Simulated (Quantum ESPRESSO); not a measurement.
# NiPSe3: parallel and opposed starts

Does NiPSe3 prefer parallel or opposed moments?

Method: LDA; plane waves with GBRV 1.5 LDA potentials, no spin-orbit coupling, in Quantum ESPRESSO 7.5.

## (1) Set-up

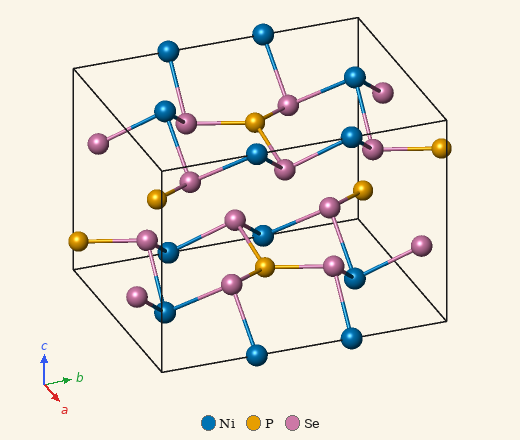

The cell as given, from a free direction (nickel blue, phosphorus orange, selenium pink). This picture shows the conventional cell, with its axes. Some periodic images of atoms are drawn too.

The cell comes from Materials Project 2023-11-01, a database of computed structures, and need not be the stable phase.

## (2) Run 1 (ferro ++)

The signs are those of the starting moments on the seeded atoms, the atoms that are given a moment.

Contents of pw.in:

```
&CONTROL
  calculation = 'scf'
  prefix = 'pwscf'
  outdir = './tmp'
  pseudo_dir = './pseudo'
  disk_io = 'nowf'
/
&SYSTEM
  ibrav = 0
  celldm(1) = 8
  nat = 10
  ntyp = 3
  ecutwfc = 40
  ecutrho = 280
  nbnd = 57
  occupations = 'smearing'
  smearing = 'fd'
  degauss = 0.00367493
  nspin = 2
  starting_magnetization(1) = 0.1111
  starting_magnetization(2) = 0
  starting_magnetization(3) = 0
/
&ELECTRONS
  conv_thr = 2d-08
  electron_maxstep = 150
  mixing_beta = 0.3
/
ATOMIC_SPECIES
Ni     58.6934 ni_lda_v1.4.uspp.F.UPF
P      30.9738 p_lda_v1.5.uspp.F.UPF
Se     78.9710 se_lda_v1.uspp.F.UPF
CELL_PARAMETERS alat
   0.7275873130345   -1.2610132980997    0.0000000000000
   0.7275873130345    1.2610132980997    0.0000000000000
  -0.4836572129840    0.0000000000000    1.5644662278394
ATOMIC_POSITIONS crystal
Ni      0.3333510000    0.6666490000    0.0000000000
Ni      0.6666490000    0.3333510000    0.0000000000
P       0.9435870000    0.9435870000    0.8307960000
P       0.0564130000    0.0564130000    0.1692040000
Se      0.2815500000    0.2815500000    0.7688510000
Se      0.7184500000    0.7184500000    0.2311490000
Se      0.9227560000    0.5644540000    0.7689520000
Se      0.5644540000    0.9227560000    0.7689520000
Se      0.0772440000    0.4355460000    0.2310480000
Se      0.4355460000    0.0772440000    0.2310480000
K_POINTS automatic
4 4 4 0 0 0
```

Started as:

```sh
OMP_NUM_THREADS=1 mpirun -n 4 pw.x -nk 4 -in pw.in > pw.out
```

Log:

```text
Program PWSCF v.7.5 starts

     Message from routine setup:
     using ibrav=0 with symmetry is DISCOURAGED, use correct ibrav instead

     K-points division:     npool     =       4
     Subspace diagonalization in iterative solution of the eigenvalue problem:

     G-vector sticks info
     --------------------
     sticks:   dense  smooth     PW     G-vecs:    dense   smooth      PW
     Sum        2603    1503    451               116123    50317    8517

     Using Slab Decomposition

     bravais-lattice index     =            0
     lattice parameter (alat)  =       8.0000  a.u.
     unit-cell volume          =    1469.8429 (a.u.)^3
     number of atoms/cell      =           10
     number of atomic types    =            3
     number of electrons       =        82.00
     number of Kohn-Sham states=           57
     kinetic-energy cutoff     =      40.0000  Ry
     charge density cutoff     =     280.0000  Ry
     scf convergence threshold =      2.0E-08
     mixing beta               =       0.3000
     number of iterations used =            8  plain     mixing
     Exchange-correlation= SLA  PZ   NOGX NOGC
                           (   1   1   0   0   0   0   0)

     celldm(1)=   8.000000  celldm(2)=   0.000000  celldm(3)=   0.000000
     celldm(4)=   0.000000  celldm(5)=   0.000000  celldm(6)=   0.000000

     crystal axes: (cart. coord. in units of alat)
               a(1) = (   0.727587  -1.261013   0.000000 )
               a(2) = (   0.727587   1.261013   0.000000 )
               a(3) = (  -0.483657   0.000000   1.564466 )

     reciprocal axes: (cart. coord. in units 2 pi/alat)
               b(1) = (  0.687203 -0.396507  0.212450 )
               b(2) = (  0.687203  0.396507  0.212450 )
               b(3) = ( -0.000000  0.000000  0.639196 )

     PseudoPot. # 1 for Ni read from file:
     ni_lda_v1.4.uspp.F.UPF
     Pseudo is Ultrasoft + core correction, Zval = 18.0
     Generated by new atomic code, or converted to UPF format
     Using radial grid of  865 points,  6 beta functions with:
                l(1) =   0
                l(2) =   0
                l(3) =   1
                l(4) =   1
                l(5) =   2
                l(6) =   2
     Q(r) pseudized with 10 coefficients,  rinner =    0.980   0.980   0.980
                                                       0.980   0.980

     PseudoPot. # 2 for P  read from file:
     p_lda_v1.5.uspp.F.UPF
     Pseudo is Ultrasoft + core correction, Zval =  5.0
     Generated by new atomic code, or converted to UPF format
     Using radial grid of  903 points,  6 beta functions with:
                l(1) =   0
                l(2) =   0
                l(3) =   1
                l(4) =   1
                l(5) =   2
                l(6) =   2
     Q(r) pseudized with  8 coefficients,  rinner =    1.300   1.300   1.300
                                                       1.300   1.300

     PseudoPot. # 3 for Se read from file:
     se_lda_v1.uspp.F.UPF
     Pseudo is Ultrasoft + core correction, Zval =  6.0
     Generated by new atomic code, or converted to UPF format
     Using radial grid of  877 points,  6 beta functions with:
                l(1) =   0
                l(2) =   0
                l(3) =   1
                l(4) =   1
                l(5) =   2
                l(6) =   2
     Q(r) pseudized with  8 coefficients,  rinner =    1.300   1.300   1.300
                                                       1.300   1.300

     atomic species   valence    mass     pseudopotential
     Ni               18.00    58.69340     Ni( 1.00)
     P                 5.00    30.97380     P ( 1.00)
     Se                6.00    78.97100     Se( 1.00)

     Starting magnetic structure
     atomic species   magnetization
     Ni              0.111
     P               0.000
     Se              0.000

      4 Sym. Ops., with inversion, found

   Cartesian axes

     site n.     atom                  positions (alat units)
         1        Ni     tau(   1) = (   0.7275873   0.4202932   0.0000000  )
         2        Ni     tau(   2) = (   0.7275873  -0.4202932   0.0000000  )
         3        P      tau(   3) = (   0.9712634   0.0000000   1.2997523  )
         4        P      tau(   4) = (   0.0002540  -0.0000000   0.2647139  )
         5        Se     tau(   5) = (   0.0378441   0.0000000   1.2028414  )
         6        Se     tau(   6) = (   0.9336733   0.0000000   0.3616248  )
         7        Se     tau(   7) = (   0.7101659  -0.4518236   1.2029994  )
         8        Se     tau(   8) = (   0.7101659   0.4518236   1.2029994  )
         9        Se     tau(   9) = (   0.2613515   0.4518236   0.3614668  )
        10        Se     tau(  10) = (   0.2613515  -0.4518236   0.3614668  )

     number of k points=    24  Fermi-Dirac smearing, width (Ry)=  0.0037
                       cart. coord. in units 2pi/alat
        k(    1) = (   0.0000000   0.0000000   0.0000000), wk =   0.0156250
        k(    2) = (   0.0000000   0.0000000   0.1597989), wk =   0.0312500
        k(    3) = (   0.0000000   0.0000000  -0.3195978), wk =   0.0156250
        k(    4) = (   0.1718007   0.0991266   0.0531125), wk =   0.0625000
        k(    5) = (   0.1718007   0.0991266   0.2129114), wk =   0.0625000
        [... 19 further k-points ...]

     Dense  grid:   116123 G-vectors     FFT dimensions: (  64,  64,  72)

     Smooth grid:    50317 G-vectors     FFT dimensions: (  48,  48,  54)

     Check: negative core charge=   -0.000002
     Generating pointlists ...
     new r_m :   0.2437 (alat units)  1.9496 (a.u.) for type    1
     new r_m :   0.2184 (alat units)  1.7471 (a.u.) for type    2
     new r_m :   0.2189 (alat units)  1.7512 (a.u.) for type    3

     Initial potential from superposition of free atoms

     starting charge      77.9994, renormalised to      82.0000
     Starting wfcs are   58 randomized atomic wfcs

     Self-consistent Calculation

     iteration #  1     ecut=    40.00 Ry     beta= 0.30
     Davidson diagonalization with overlap
     ethr =  1.00E-02,  avg # of iterations =  4.5

     total energy              =    -957.81906412 Ry
     estimated scf accuracy    <      47.81932069 Ry

     total magnetization       =     2.49 Bohr mag/cell
     absolute magnetization    =     3.38 Bohr mag/cell

     iteration #  2     ecut=    40.00 Ry     beta= 0.30
     Davidson diagonalization with overlap
     ethr =  1.00E-02,  avg # of iterations =  3.0

     total energy              =    -976.36421053 Ry
     estimated scf accuracy    <      47.23314395 Ry

     total magnetization       =     0.23 Bohr mag/cell
     absolute magnetization    =     0.29 Bohr mag/cell

     iteration #  3     ecut=    40.00 Ry     beta= 0.30
     Davidson diagonalization with overlap
     ethr =  1.00E-02,  avg # of iterations =  2.0

     total energy              =    -975.44929771 Ry
     estimated scf accuracy    <      11.37721403 Ry

     total magnetization       =     0.29 Bohr mag/cell
     absolute magnetization    =     0.38 Bohr mag/cell

     [... further iterations left out ...]

     iteration # 19     ecut=    40.00 Ry     beta= 0.30
     Davidson diagonalization with overlap
     ethr =  5.63E-09,  avg # of iterations =  1.6

     total energy              =    -976.72932257 Ry
     estimated scf accuracy    <       0.00000070 Ry

     total magnetization       =     0.01 Bohr mag/cell
     absolute magnetization    =     0.01 Bohr mag/cell

     iteration # 20     ecut=    40.00 Ry     beta= 0.30
     Davidson diagonalization with overlap
     ethr =  8.48E-10,  avg # of iterations =  3.9

     total energy              =    -976.72932391 Ry
     estimated scf accuracy    <       0.00000015 Ry

     total magnetization       =    -0.00 Bohr mag/cell
     absolute magnetization    =     0.00 Bohr mag/cell

     iteration # 21     ecut=    40.00 Ry     beta= 0.30
     Davidson diagonalization with overlap
     ethr =  1.86E-10,  avg # of iterations =  4.5

     total energy              =    -976.72932395 Ry
     estimated scf accuracy    <       0.00000004 Ry

     total magnetization       =    -0.00 Bohr mag/cell
     absolute magnetization    =     0.00 Bohr mag/cell

     iteration # 22     ecut=    40.00 Ry     beta= 0.30
     Davidson diagonalization with overlap
     ethr =  5.40E-11,  avg # of iterations =  3.4

     Magnetic moment per site  (integrated on atomic sphere of radius R)
     atom   1 (R=0.244)  charge= 16.6493  magn=  0.0001
     atom   2 (R=0.244)  charge= 16.6493  magn=  0.0001
     atom   3 (R=0.218)  charge=  2.5384  magn= -0.0000
     atom   4 (R=0.218)  charge=  2.5384  magn= -0.0000
     atom   5 (R=0.219)  charge=  2.9800  magn= -0.0000
     atom   6 (R=0.219)  charge=  2.9800  magn= -0.0000
     atom   7 (R=0.219)  charge=  2.9798  magn=  0.0000
     atom   8 (R=0.219)  charge=  2.9798  magn=  0.0000
     atom   9 (R=0.219)  charge=  2.9798  magn=  0.0000
     atom  10 (R=0.219)  charge=  2.9798  magn=  0.0000

     End of self-consistent calculation

     [... lines left out ...]
     the Fermi energy is     6.8739 ev

!    total energy              =    -976.72932402 Ry
     estimated scf accuracy    <       0.00000001 Ry
     smearing contrib. (-TS)   =      -0.00369696 Ry
     internal energy E=F+TS    =    -976.72562706 Ry

     The total energy is F=E-TS. E is the sum of the following terms:
     one-electron contribution =    -805.42889105 Ry
     hartree contribution      =     434.98694723 Ry
     xc contribution           =    -257.58209619 Ry
     ewald contribution        =    -348.70158704 Ry

     total magnetization       =     0.00 Bohr mag/cell
     absolute magnetization    =     0.00 Bohr mag/cell

     convergence has been achieved in  22 iterations

=------------------------------------------------------------------------------=
   JOB DONE.
=------------------------------------------------------------------------------=
```

Elapsed: 3.4 min, on 4 MPI ranks of Arm Neoverse V2, shared host; peak memory 1.2 GiB.

Spin moment in the atom's sphere by atom:

```tsv
atom	spin moment in the atom's sphere (μB)
Ni1	0.0001
Ni2	0.0001
P3	0.0000
P4	0.0000
Se5	0.0000
Se6	0.0000
Se7	0.0000
Se8	0.0000
Se9	0.0000
Se10	0.0000
```

Numbers from this step:

```yaml
smearing_term_ts: 0.05030 eV
magnetization: 0 μB
absolute_magnetization: 0 μB
final_state: non-magnetic
```

## (3) Run 2 (antiferro +−)

Changes to pw.in since step 2:

```diff
@@ -11,6 +11,6 @@
   nat = 10
-  ntyp = 3
+  ntyp = 4
   ecutwfc = 40
   ecutrho = 280
-  nbnd = 57
+  nbnd = 55
   occupations = 'smearing'
@@ -20,4 +20,5 @@
   starting_magnetization(1) = 0.1111
-  starting_magnetization(2) = 0
+  starting_magnetization(2) = -0.1111
   starting_magnetization(3) = 0
+  starting_magnetization(4) = 0
 /
@@ -29,3 +30,4 @@
 ATOMIC_SPECIES
-Ni     58.6934 ni_lda_v1.4.uspp.F.UPF
+Ni1    58.6934 ni_lda_v1.4.uspp.F.UPF
+Ni2    58.6934 ni_lda_v1.4.uspp.F.UPF
 P      30.9738 p_lda_v1.5.uspp.F.UPF
@@ -37,4 +39,4 @@
 ATOMIC_POSITIONS crystal
-Ni      0.3333510000    0.6666490000    0.0000000000
-Ni      0.6666490000    0.3333510000    0.0000000000
+Ni1     0.3333510000    0.6666490000    0.0000000000
+Ni2     0.6666490000    0.3333510000    0.0000000000
 P       0.9435870000    0.9435870000    0.8307960000
```

Log:

```text
[banner, memory and clock lines left out]
Program PWSCF v.7.5 starts

     Message from routine setup:
     using ibrav=0 with symmetry is DISCOURAGED, use correct ibrav instead

     bravais-lattice index     =            0
     lattice parameter (alat)  =       8.0000  a.u.
     unit-cell volume          =    1469.8429 (a.u.)^3
     number of atoms/cell      =           10
     number of atomic types    =            4
     number of electrons       =        82.00
     number of Kohn-Sham states=           55
     kinetic-energy cutoff     =      40.0000  Ry
     charge density cutoff     =     280.0000  Ry
     scf convergence threshold =      2.0E-08
     mixing beta               =       0.3000
     number of iterations used =            8  plain     mixing
     Exchange-correlation= SLA  PZ   NOGX NOGC
                           (   1   1   0   0   0   0   0)

     celldm(1)=   8.000000  celldm(2)=   0.000000  celldm(3)=   0.000000
     celldm(4)=   0.000000  celldm(5)=   0.000000  celldm(6)=   0.000000

     crystal axes: (cart. coord. in units of alat)
               a(1) = (   0.727587  -1.261013   0.000000 )
               a(2) = (   0.727587   1.261013   0.000000 )
               a(3) = (  -0.483657   0.000000   1.564466 )

     reciprocal axes: (cart. coord. in units 2 pi/alat)
               b(1) = (  0.687203 -0.396507  0.212450 )
               b(2) = (  0.687203  0.396507  0.212450 )
               b(3) = ( -0.000000  0.000000  0.639196 )

     PseudoPot. # 1 for Ni read from file:
     ni_lda_v1.4.uspp.F.UPF
     Pseudo is Ultrasoft + core correction, Zval = 18.0

     PseudoPot. # 2 for Ni read from file:
     ni_lda_v1.4.uspp.F.UPF
     Pseudo is Ultrasoft + core correction, Zval = 18.0

     PseudoPot. # 3 for P  read from file:
     p_lda_v1.5.uspp.F.UPF
     Pseudo is Ultrasoft + core correction, Zval =  5.0

     PseudoPot. # 4 for Se read from file:
     se_lda_v1.uspp.F.UPF
     Pseudo is Ultrasoft + core correction, Zval =  6.0

     atomic species   valence    mass     pseudopotential
     Ni1              18.00    58.69340     Ni( 1.00)
     Ni2              18.00    58.69340     Ni( 1.00)
     P                 5.00    30.97380     P ( 1.00)
     Se                6.00    78.97100     Se( 1.00)

     Starting magnetic structure
     atomic species   magnetization
     Ni1             0.111
     Ni2            -0.111
     P               0.000
     Se              0.000

      2 Sym. Ops. (no inversion) found

   Cartesian axes

     site n.     atom                  positions (alat units)
         1        Ni1    tau(   1) = (   0.7275873   0.4202932   0.0000000  )
         2        Ni2    tau(   2) = (   0.7275873  -0.4202932   0.0000000  )
         3        P      tau(   3) = (   0.9712634   0.0000000   1.2997523  )
         4        P      tau(   4) = (   0.0002540  -0.0000000   0.2647139  )
         5        Se     tau(   5) = (   0.0378441   0.0000000   1.2028414  )
         6        Se     tau(   6) = (   0.9336733   0.0000000   0.3616248  )
         7        Se     tau(   7) = (   0.7101659  -0.4518236   1.2029994  )
         8        Se     tau(   8) = (   0.7101659   0.4518236   1.2029994  )
         9        Se     tau(   9) = (   0.2613515   0.4518236   0.3614668  )
        10        Se     tau(  10) = (   0.2613515  -0.4518236   0.3614668  )

     number of k points=    24  Fermi-Dirac smearing, width (Ry)=  0.0037
                       cart. coord. in units 2pi/alat
        k(    1) = (   0.0000000   0.0000000   0.0000000), wk =   0.0156250
        k(    2) = (   0.0000000   0.0000000   0.1597989), wk =   0.0312500
        k(    3) = (   0.0000000   0.0000000  -0.3195978), wk =   0.0156250
        k(    4) = (   0.1718007   0.0991266   0.0531125), wk =   0.0625000
        k(    5) = (   0.1718007   0.0991266   0.2129114), wk =   0.0625000
        [... 19 further k-points ...]

     Dense  grid:   116123 G-vectors     FFT dimensions: (  64,  64,  72)

     Smooth grid:    50317 G-vectors     FFT dimensions: (  48,  48,  54)

     Check: negative core charge=   -0.000002
     Generating pointlists ...
     new r_m :   0.2437 (alat units)  1.9496 (a.u.) for type    1
     new r_m :   0.2437 (alat units)  1.9496 (a.u.) for type    2
     new r_m :   0.2184 (alat units)  1.7471 (a.u.) for type    3
     new r_m :   0.2189 (alat units)  1.7512 (a.u.) for type    4

     Initial potential from superposition of free atoms

     starting charge      77.9994, renormalised to      82.0000
     Starting wfcs are   58 randomized atomic wfcs

     Self-consistent Calculation

     iteration #  1     ecut=    40.00 Ry     beta= 0.30
     Davidson diagonalization with overlap
     ethr =  1.00E-02,  avg # of iterations =  3.8

     total energy              =    -958.12322026 Ry
     estimated scf accuracy    <      47.16267127 Ry

     total magnetization       =    -0.00 Bohr mag/cell
     absolute magnetization    =     3.19 Bohr mag/cell

     iteration #  2     ecut=    40.00 Ry     beta= 0.30
     Davidson diagonalization with overlap
     ethr =  1.00E-02,  avg # of iterations =  3.0

     total energy              =    -976.36437200 Ry
     estimated scf accuracy    <      46.50861806 Ry

     total magnetization       =    -0.00 Bohr mag/cell
     absolute magnetization    =     0.26 Bohr mag/cell

     [... further iterations left out ...]

     iteration # 20     ecut=    40.00 Ry     beta= 0.30
     Davidson diagonalization with overlap
     ethr =  3.78E-11,  avg # of iterations =  4.3

     total energy              =    -976.72999470 Ry
     estimated scf accuracy    <       0.00000004 Ry

     total magnetization       =     0.00 Bohr mag/cell
     absolute magnetization    =     1.53 Bohr mag/cell

     iteration # 21     ecut=    40.00 Ry     beta= 0.30
     Davidson diagonalization with overlap
     ethr =  3.78E-11,  avg # of iterations =  1.5

     Magnetic moment per site  (integrated on atomic sphere of radius R)
     atom   1 (R=0.244)  charge= 16.6414  magn=  0.5461
     atom   2 (R=0.244)  charge= 16.6414  magn= -0.5461
     atom   3 (R=0.218)  charge=  2.5373  magn=  0.0000
     atom   4 (R=0.218)  charge=  2.5373  magn=  0.0000
     atom   5 (R=0.219)  charge=  2.9822  magn=  0.0000
     atom   6 (R=0.219)  charge=  2.9822  magn=  0.0000
     atom   7 (R=0.219)  charge=  2.9820  magn= -0.0007
     atom   8 (R=0.219)  charge=  2.9820  magn=  0.0007
     atom   9 (R=0.219)  charge=  2.9820  magn=  0.0007
     atom  10 (R=0.219)  charge=  2.9820  magn= -0.0007

     End of self-consistent calculation

     [... lines left out ...]
     the Fermi energy is     6.8556 ev

!    total energy              =    -976.72999471 Ry
     estimated scf accuracy    <          1.5E-09 Ry
     smearing contrib. (-TS)   =      -0.00268005 Ry
     internal energy E=F+TS    =    -976.72731466 Ry

     The total energy is F=E-TS. E is the sum of the following terms:
     one-electron contribution =    -805.25216371 Ry
     hartree contribution      =     434.82699022 Ry
     xc contribution           =    -257.60055413 Ry
     ewald contribution        =    -348.70158704 Ry

     total magnetization       =     0.00 Bohr mag/cell
     absolute magnetization    =     1.53 Bohr mag/cell

     convergence has been achieved in  21 iterations
```

It took 3.1 min on 4 MPI ranks; peak memory 1.2 GiB.

Spin moment in the atom's sphere by atom:

```tsv
atom	spin moment in the atom's sphere (μB)
Ni1	0.546
Ni2	-0.546
P3	0.000
P4	0.000
Se5	0.000
Se6	0.000
Se7	-0.001
Se8	0.001
Se9	0.001
Se10	-0.001
```

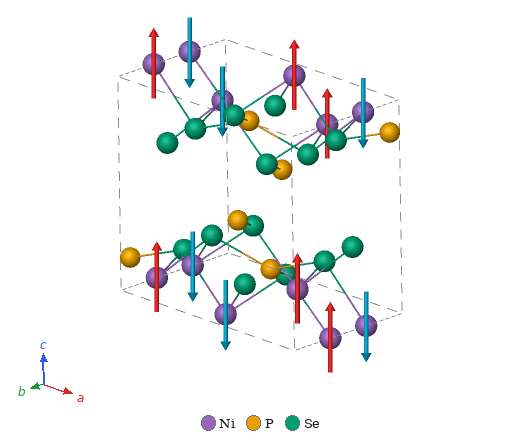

Spin moment in the atom's sphere as arrows, the longest 0.546 μB. Up and down stand for the sign. Arrows give size and sign along the axis of quantisation, drawn up and down the page. The two directions have two colours. Some periodic images of atoms are drawn too.

Numbers from this step:

| Quantity | Value |
| --- | --- |
| smearing term TS | 0.03646 eV |
| magnetization | 0 μB |
| absolute magnetization | 1.527 μB |
| final state | antiferromagnetic |

## (4) The states side by side

An order is kept where moments of 0.15 μB or more survive with the typed signs; meshes match where a doubled cell samples the same k points as the first cell.

Orders:

```tsv
start	final state	typed order kept	energy over the lowest (meV a seeded atom)	largest site moment (μB)	net moment (μB a cell of the first run)	mesh matched	CPU time (s)
ferro ++	non-magnetic	no	4.563	0	0	yes	804.7
antiferro +-	antiferromagnetic	yes	0	0.5461	0	yes	750.8
```

(Continued in part 2 of 2.)

[Logs and program files are shortened in this print: banners, set-up blocks, solver, clock and traceback lines can be left out without a mark of their own.]

[Logs are printed without paths, hosts, clocks, repeated set-up lines and the standing remarks that a program may print on its own settings, such as how far it seeks lower states.]

[Hosts, paths, dates, database ids (printed as entryN), source tags and the programs' standing remarks are cut or masked in the printed files.]

[Where a cell is said to come from a database of computed structures, the database is the Materials Project.]
